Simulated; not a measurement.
# AlS (sextet): inputs that go wrong

2 inputs are run for AlS (sextet) as typed; the log has to tell whether the result can be used and what must change.

Method: the settings change from run to run; program: unnamed code, Gaussian basis.

### Step 1. The geometry

The geometry is a PBE0/def2-TZVP stationary point (not a proven minimum) of the parent state, kept for this charge and spin.

2 atoms, charge 0, spin multiplicity 6.

Atoms are counted from 1 here; the program's logs count them from 0.

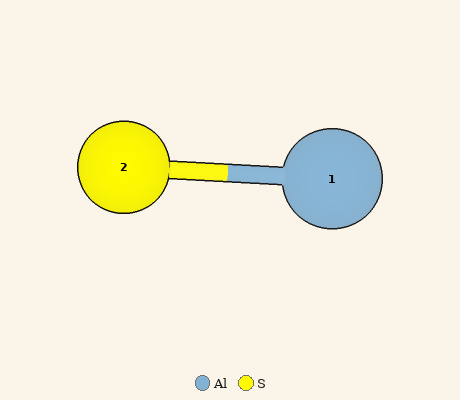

The geometry (aluminium light blue, sulfur yellow); atoms are numbered from 1 in the order of the file.

As a file:

```xyz
2

Al    0.00000    0.00000    0.00000
S     0.00000    0.00000    2.24080
```

### Step 2. Input 1

in.yaml

```yaml
crystal:
  periodic: [false, false, false]
  atoms:
    - {symbol: Al, position_ang: [0.000000, 0.000000, 0.000000]}
    - {symbol: S, position_ang: [0.000000, 0.000000, 2.240800]}
basis:
  gaussian: {orbitals: 6-31G}
magnetization: {spin_polarized: false, initial_magnetization: 5}
correlation: {method: mp2, frozen_orbitals: {Al: 9}}
```

Launch:

```console
dft run in.yaml --threads 1 --pin off --events-out ev --progress --plain --max-ram 2393MiB
```

The program printed:

```text
Functional definition: HF
  name "HF"
  cite "Fock, Z. Phys. 61, 126 (1930) doi:10.1007/BF01340294"
  parent pbe
  exchange = exact_x
  correlation = 0
Error: "frozen_orbitals" has no count for S
```

Run time: 0.06 s. Hardware: 1 thread of Intel Xeon Platinum 8488C, shared host.

Diagnosis: The run was refused. The frozen-orbital counts are incomplete or too large. Cure: leave frozen_orbitals out, or give each element a count that its core has.

### Step 3. Input 2

in.yaml

```yaml
crystal:
  periodic: [false, false, false]
  atoms:
    - {symbol: Al, position_ang: [0.300000, 0.300000, 2.240800]}
    - {symbol: S, position_ang: [0.000000, 0.000000, 2.240800]}
basis:
  gaussian: {orbitals: 6-31G}
magnetization: {spin_polarized: false, initial_magnetization: 5}
correlation: {method: sc_nevpt2, electrons: outside_noble_gas, active_space: {window: {electrons: 9, orbitals: 8}}}
scf: {lower_state_search: off}
```

Same command.

The program printed, cut to the lines that bear on the results:

```text
Functional definition: HF
  name "HF"
  cite "Fock, Z. Phys. 61, 126 (1930) doi:10.1007/BF01340294"
  parent pbe
[...]
299 factors; integrals over basis functions are off by at most 2.4e-5 eV
[...]
a density is far from that of the atoms, so the factors are made again for it
342 factors; integrals over basis functions are off by at most 2.4e-5 eV
[...]
mean field -16351.94581887 eV, -600.9229250964 hartree, gradient 4.3e-6 eV, S^2 8.750000; 1 other end points of the search recorded, 0 dependent functions left out
reference -16351.94581887 eV, -600.9229250964 hartree; 17, 12 occupied and 9, 14 virtual orbitals, 342 factors
state -16352.07670821 eV, -600.9277351911 hartree
state -16352.07670821 eV, -600.9277351911 hartree; corrected -16352.37072983 eV, -600.9385402865 hartree
Total energy: -16352.37072983 eV, -600.9385402865 hartree
Checks for a lower state left out: stability, starts, cluster_reference, orbital_swaps, neighbouring_geometries, increment
```

It took 0.9 s on 1 thread of Intel Xeon Platinum 8488C, shared host.

**Diagnosis.** The run converged, which proves nothing about the input. One atom lies on top of another. The shortest distance is 0.42 Å, against 2.24 Å in the geometry of step 1. Its energy belongs to another geometry. To mend it, restore its position.

### Step 4. How the runs ended

```csv
input,level,ended,cause,time
1,MP2 on ROHF/6-31G,refused,the frozen-orbital counts are incomplete or too large,0.06 s
2,"NEVPT2(9,8)/6-31G",converged,one atom lies on top of another,0.9 s
```

1 refused, 1 converged. The input that converges on a wrong geometry or spin is the dangerous one: no error points at it, so geometry and ⟨S²⟩ have to be checked.
